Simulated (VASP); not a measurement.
# CuTe under strain

Aim: follow the pressure of CuTe through compression, expansion and shear. All runs use r2SCAN. Left out of this account: 1 further run (fields: a reference on another mesh). The start is a cell from a database of measured crystal structures.

Method: r2SCAN, no spin polarisation; plane waves and PAW (Cu, Te), in VASP 6.6.1.

## 1. The structure

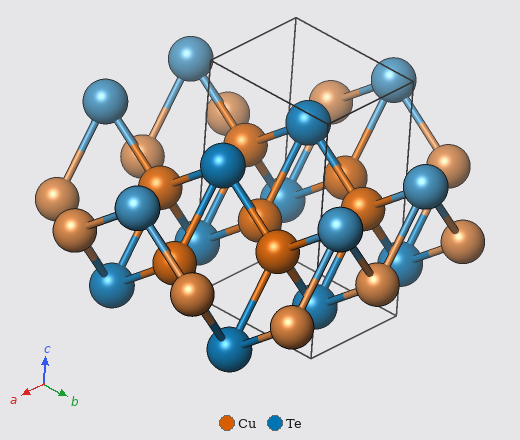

The starting structure, seen from a free direction (copper orange, tellurium blue). 2×1×1 cells are drawn. Some periodic images of atoms are drawn too.

## 2. Bands, cell as listed

The mesh alone shows little of the dispersion and can miss band extrema, so KPOINTS_OPT adds a path through the symmetry points after the self-consistent cycle. r2SCAN adds the kinetic-energy density, costs more than a GGA and is run with LASPH.

The input, INCAR:

```
SYSTEM = CuTe
PREC = Accurate
ENCUT = 400
EDIFF = 1E-06
NELM = 100
ISMEAR = -1
SIGMA = 0.05
LREAL = .FALSE.
ALGO = Normal
METAGGA = R2SCAN
LASPH = .TRUE.
NBANDS = 31
LORBIT = 11
LWAVE = .FALSE.
LCHARG = .FALSE.
KPAR = 4
```

The input, POSCAR:

```
CuTe
1.0
    3.1550000000      0.0000000000      0.0000000000
    0.0000000000      4.0920000000      0.0000000000
    0.0000000000      0.0000000000      6.9560000000
Cu Te
2 2
Direct
    0.0000000000      0.5000000000      0.4527000000
    0.5000000000      0.0000000000      0.5473000000
    0.0000000000      0.0000000000      0.2213000000
    0.5000000000      0.5000000000      0.7787000000
```

The input, KPOINTS:

```
Automatic mesh
0
Gamma
10 7 5
0 0 0
```

The input, KPOINTS_OPT:

```
Line mode
16
Line-mode
Reciprocal
  0.00000000   0.00000000   0.00000000 GAMMA
  0.50000000   0.00000000   0.00000000 X

  0.50000000   0.00000000   0.00000000 X
  0.50000000   0.50000000   0.00000000 S

  0.50000000   0.50000000   0.00000000 S
  0.00000000   0.50000000   0.00000000 Y

  0.00000000   0.50000000   0.00000000 Y
  0.00000000   0.00000000   0.00000000 GAMMA

  0.00000000   0.00000000   0.00000000 GAMMA
  0.00000000   0.00000000   0.50000000 Z

  0.00000000   0.00000000   0.50000000 Z
  0.50000000   0.00000000   0.50000000 U

  0.50000000   0.00000000   0.50000000 U
  0.50000000   0.50000000   0.50000000 R

  0.50000000   0.50000000   0.50000000 R
  0.00000000   0.50000000   0.50000000 T

  0.00000000   0.50000000   0.50000000 T
  0.00000000   0.00000000   0.50000000 Z

  0.00000000   0.50000000   0.00000000 Y
  0.00000000   0.50000000   0.50000000 T

  0.50000000   0.00000000   0.50000000 U
  0.50000000   0.00000000   0.00000000 X

  0.50000000   0.50000000   0.00000000 S
  0.50000000   0.50000000   0.50000000 R
```

PAW data sets: Cu and Te (PBE family, release 64).

Run with:

```bash
$ mpirun -np 4 vasp_std
```

What it wrote:

```text
[banner, memory and clock lines left out]
running    4 mpi-ranks, on    1 nodes
 distrk:  each k-point on    1 cores,    4 groups
 distr:  one band on    1 cores,    1 groups

 POSCAR found type information on POSCAR CuTe
 POSCAR found :  2 types and       4 ions
|                                                                             |
|               ----> ADVICE to this user running VASP <----                  |
|                                                                             |
|     You enforced a specific xc type in the INCAR file but a different       |
|     [... a line on the potential file left out ...]
|     I HOPE YOU KNOW WHAT YOU ARE DOING!                                     |
|                                                                             |

 LDA part: xc-table for (None), standard interpolation
 POSCAR, INCAR and KPOINTS ok, starting setup
 FFT: planning ... GRIDC
 FFT: planning ... GRID_SOFT
 FFT: planning ... GRID
 WAVECAR not read
 entering main loop
       N       E                     dE             d eps       ncg     rms          rms(c)
DAV:   1     0.167570484642E+03    0.16757E+03   -0.11880E+04  4464   0.106E+03
DAV:   2    -0.596697607692E+02   -0.22724E+03   -0.20875E+03  4646   0.252E+02
DAV:   3    -0.787399772253E+02   -0.19070E+02   -0.18238E+02  5578   0.896E+01
DAV:   4    -0.793726236140E+02   -0.63265E+00   -0.63042E+00  5748   0.155E+01
DAV:   5    -0.793964654745E+02   -0.23842E-01   -0.23838E-01  6413   0.291E+00    0.140E+01
DAV:   6    -0.749308533063E+02    0.44656E+01   -0.23965E+01  5596   0.113E+02    0.110E+01
DAV:   7    -0.727117069080E+02    0.22191E+01   -0.52831E+00  5826   0.606E+01    0.442E+00
DAV:   8    -0.728621863627E+02   -0.15048E+00   -0.10114E+00  6403   0.238E+01    0.285E+00
DAV:   9    -0.727420325343E+02    0.12015E+00   -0.42503E-01  6105   0.168E+01    0.744E-01
DAV:  10    -0.727496815683E+02   -0.76490E-02   -0.47122E-02  6862   0.520E+00    0.542E-01
DAV:  11    -0.727454661620E+02    0.42154E-02   -0.11073E-02  6721   0.244E+00    0.247E-01
DAV:  12    -0.727459361899E+02   -0.47003E-03   -0.12136E-03  7117   0.465E-01    0.147E-01
DAV:  13    -0.727454238355E+02    0.51235E-03   -0.10270E-03  5894   0.919E-01    0.223E-02
DAV:  14    -0.727454473715E+02   -0.23536E-04   -0.12456E-04  5340   0.596E-02    0.176E-02
DAV:  15    -0.727454464843E+02    0.88722E-06   -0.27285E-06  5789   0.202E-02
   1 F= -.72745446E+02 E0= -.72736015E+02  d E =-.188624E-01
 Start KPOINTS_OPT (optional k-point list driver)
k-point batch [1-72\192]
       N       E                     dE             ncg
DAV:   1     0.236926997312E+05   -0.22574E+05     4464
DAV:   2     0.733285894344E+04   -0.16360E+05     4695
DAV:   3     0.581812978360E+04   -0.15147E+04     5545
DAV:   4     0.576724192167E+04   -0.50888E+02     5676
DAV:   5     0.576525744820E+04   -0.19845E+01     6342
DAV:   6     0.576521817466E+04   -0.39274E-01     6010
DAV:   7     0.576521698378E+04   -0.11909E-02     6350
DAV:   8     0.576521697721E+04   -0.65747E-05     4486
DAV:   9     0.576521697667E+04   -0.53440E-06     3450
[...]
k-point batch [145-192\192]
       N       E                     dE             ncg
DAV:   1     0.293823584133E+05   -0.30963E+05     2976
DAV:   2     0.184364311794E+05   -0.10946E+05     3116
DAV:   3     0.174837437249E+05   -0.95269E+03     3692
DAV:   4     0.174521591339E+05   -0.31585E+02     3920
DAV:   5     0.174510909147E+05   -0.10682E+01     4183
DAV:   6     0.174510675716E+05   -0.23343E-01     4161
DAV:   7     0.174510672396E+05   -0.33206E-03     4193
DAV:   8     0.174510672363E+05   -0.32761E-05     2898
DAV:   9     0.174510672359E+05   -0.39093E-06     2352
```

Wall time 3.2 min (4 MPI ranks of Intel Xeon Platinum 8375C at 2.90GHz (Ice Lake), shared host); peak memory 1.2 GiB.

The logs omit lines about the potential files and the build; timing stands in the text.

OUTCAR, selected parts (step 2):

```text
ion  position               nearest neighbor table
   1  0.000  0.500  0.453-   3 2.60   3 2.60   2 2.67   2 2.67   2 2.67   2 2.67   4 2.76   4 2.76

  LATTYP: Found a simple orthorhombic cell.
 ALAT       =     3.1550000000
 B/A-ratio  =     1.2969889065
 C/A-ratio  =     2.2047543582

 Subroutine GETGRP returns: Found  8 space group operations
 (whereof  4 operations were pure point group operations)

The static configuration has the point symmetry C_2v.
 The point group associated with its full space group is D_2h.

 Found     72 irreducible k-points:

   k-points           NKPTS =     72   k-points in BZ     NKDIM =     72   number of bands    NBANDS=     31

   dimension x,y,z NGX =    24 NGY =   28 NGZ =   48
   dimension x,y,z NGXF=    48 NGYF=   56 NGZF=   96

   ENCUT  =  400.0 eV  29.40 Ry    5.42 a.u.   5.15  6.67 11.34*2*pi/ulx,y,z

   NELECT =      34.0000    total number of electrons

 k-points in reciprocal lattice and weights: Automatic mesh
   0.00000000  0.00000000  0.00000000       0.003
   0.10000000  0.00000000  0.00000000       0.006
   0.20000000  0.00000000  0.00000000       0.006
   0.30000000  0.00000000  0.00000000       0.006
   0.40000000  0.00000000  0.00000000       0.006
   0.50000000  0.00000000  0.00000000       0.003
   0.00000000  0.14285714  0.00000000       0.006
   0.10000000  0.14285714  0.00000000       0.011
   0.20000000  0.14285714  0.00000000       0.011
[...]
0.40000000  0.42857143  0.40000000       0.023
   0.50000000  0.42857143  0.40000000       0.011

 average (electrostatic) potential at core
       1 -70.3099       2 -70.3099       3 -93.2603       4 -93.2603

 E-fermi :   6.3352

 k-point     1 :       0.0000    0.0000    0.0000
  band No.  band energies     occupation
    ...
     11       3.7812      2.00000
     12       3.9573      2.00000
     13       4.0623      2.00000
     14       4.4697      2.00000
     15       5.3999      2.00000
     16       6.6005      0.00988
     17       8.3424      0.00000
     18       8.3503      0.00000
     19       9.1285      0.00000
     20       9.8010      0.00000
    ...

 k-point     2 :       0.1000    0.0000    0.0000
  band No.  band energies     occupation
    ...
     11       3.7611      2.00000
     12       3.8710      2.00000
     13       3.9925      2.00000
     14       4.6898      2.00000
     15       5.5319      2.00000
     16       6.6624      0.00287
     17       7.1429      0.00000
     18       8.3229      0.00000
     19       8.6303      0.00000
     20       9.2441      0.00000
    ...

 k-point     3 :       0.2000    0.0000    0.0000
  band No.  band energies     occupation
    ...
     13       4.0630      2.00000
     14       5.1032      2.00000
     15       5.2031      2.00000
     16       5.8966      1.99969
     17       6.3807      0.57417
     18       6.8296      0.00010
     19       8.8579      0.00000
     20       9.5352      0.00000
     21      11.1400      0.00000
     22      11.8550      0.00000
    ...

  Total        0.7098405     -0.8412152     -0.5616794      0.0000000      0.0000000      0.0000000
  in kB       12.6641718    -15.0080107    -10.0208489      0.0000000      0.0000000      0.0000000
  external PRESSURE =      -4.1215626 kB  Pullay stress =       0.0000000 kB

  energy-cutoff  :      400.00
  volume of cell :       89.80
      direct lattice vectors                 reciprocal lattice vectors
     3.155000000  0.000000000  0.000000000     0.316957211  0.000000000  0.000000000
     0.000000000  4.092000000  0.000000000     0.000000000  0.244379277  0.000000000
     0.000000000  0.000000000  6.956000000     0.000000000  0.000000000  0.143760782

 POSITION                                       TOTAL-FORCE (eV/Angst)
 -----------------------------------------------------------------------------------
      0.00000      2.04600      3.14898         0.000000      0.000000      0.098798
      1.57750      0.00000      3.80702         0.000000      0.000000     -0.098798
      0.00000      0.00000      1.53936         0.000000      0.000000      0.337768
      1.57750      2.04600      5.41664         0.000000      0.000000     -0.337768
 -----------------------------------------------------------------------------------
    total drift:                                0.000000      0.000000     -0.000000

  FREE ENERGIE OF THE ION-ELECTRON SYSTEM (eV)
  ---------------------------------------------------
  free  energy   TOTEN  =       -72.7454464843 eV

  energy  without entropy=      -72.7265841282  energy(sigma->0) =      -72.73601531

 total charge
# of ion       s       p       d       tot
------------------------------------------
    1        0.389   0.360   9.241   9.990
    2        0.389   0.360   9.241   9.990
    3        1.401   1.921   0.056   3.379
    4        1.401   1.921   0.056   3.379
--------------------------------------------------
tot          3.581   4.563  18.595  26.738

[... 3 further parts left out ...]
```

This run has no spin polarisation, although Cu can carry a moment. The k-mesh is coarse for a metal. Spin-orbit coupling is off here; with elements this heavy it splits and shifts levels by tenths of an eV or more. The PAW data sets were made with PBE, which is usual practice but a small mismatch for other functionals.

This step gave:

* SCF cycles: 15
* electrons: 34
* bands: 31
* irreducible k-points: 72
* symmetry operations: 8
* free energy (TOTEN): -72.7454 eV
* energy at zero smearing: -72.7360 eV
* Fermi energy: 6.335 eV
* pressure: -0.4122 GPa
* metallic: yes

The electronic bands at the labelled points (eV, zero at the Fermi level; # counts the bands kept):

| point | #11 | #12 | #13 | #14 | #15 | #16 | #17 | #18 |
| --- | --- | --- | --- | --- | --- | --- | --- | --- |
| Γ | -2.27 | -1.86 | -0.94 | 0.27 | 2.01 | 2.02 | 2.79 | 3.47 |
| X | -2.36 | -2.36 | -1.32 | -1.32 | 0.50 | 0.50 | 3.53 | 3.53 |
| S | -2.13 | -2.13 | -1.74 | -1.74 | -1.61 | -1.61 | 2.56 | 2.56 |
| Y | -2.35 | -2.35 | -2.18 | -2.18 | 3.17 | 3.17 | 4.56 | 4.56 |
| Γ | -2.27 | -1.86 | -0.94 | 0.27 | 2.01 | 2.02 | 2.79 | 3.47 |
| Z | -2.08 | -2.03 | -1.86 | -0.42 | 2.36 | 2.89 | 2.97 | 3.47 |
| U | -2.27 | -2.27 | -0.62 | -0.62 | 0.52 | 0.52 | 1.89 | 1.89 |
| R | -2.20 | -2.20 | -1.91 | -1.91 | -1.49 | -1.49 | 3.83 | 3.83 |
| T | -2.35 | -2.35 | -1.74 | -1.74 | 2.02 | 2.02 | 3.19 | 3.19 |
| Z | -2.08 | -2.03 | -1.86 | -0.42 | 2.36 | 2.89 | 2.97 | 3.47 |
| jump to Y | -2.35 | -2.35 | -2.18 | -2.18 | 3.17 | 3.17 | 4.56 | 4.56 |
| T | -2.35 | -2.35 | -1.74 | -1.74 | 2.02 | 2.02 | 3.19 | 3.19 |
| jump to U | -2.27 | -2.27 | -0.62 | -0.62 | 0.52 | 0.52 | 1.89 | 1.89 |
| X | -2.36 | -2.36 | -1.32 | -1.32 | 0.50 | 0.50 | 3.53 | 3.53 |
| jump to S | -2.13 | -2.13 | -1.74 | -1.74 | -1.61 | -1.61 | 2.56 | 2.56 |
| R | -2.20 | -2.20 | -1.91 | -1.91 | -1.49 | -1.49 | 3.83 | 3.83 |

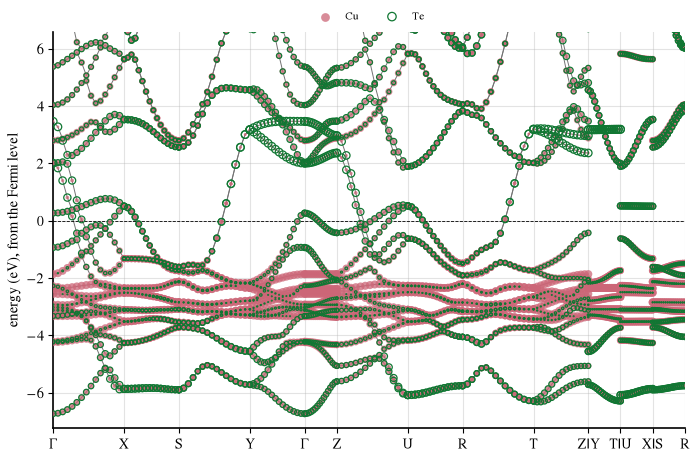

Electronic bands along the path; dots are coloured as in the legend, and their area grows with the weight.

Force by atom:

| atom | x (eV/Å) | y (eV/Å) | z (eV/Å) | size |
| --- | --- | --- | --- | --- |
| Cu1 | 0.000 | 0.000 | 0.099 | 0.099 |
| Cu2 | 0.000 | 0.000 | -0.099 | 0.099 |
| Te3 | 0.000 | 0.000 | 0.338 | 0.338 |
| Te4 | 0.000 | 0.000 | -0.338 | 0.338 |

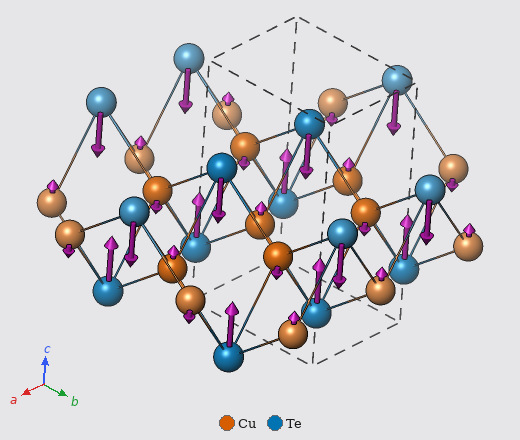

Force as arrows, the longest 0.338 eV/Å. 2×1×1 cells are drawn. Some periodic images of atoms are drawn too.

There is no gap at this level.

[end of part 1 of 4]

[Lines on the potential files, build, host, timing and source positions are cut from VASP's logs without a mark.]

[Logs are printed without paths, hosts, clocks, repeated set-up lines and the standing remarks that a program may print on its own settings, such as how far it seeks lower states.]

[Hosts, paths, dates, database ids (printed as entryN), source tags and the programs' standing remarks are cut or masked in the printed files.]

[A measured line is paired with the nearest computed mode of its activity, which favours agreement.]

[In band tables of VASP the shares of atoms and orbitals are scaled to a sum of 1 inside the atoms' spheres.]
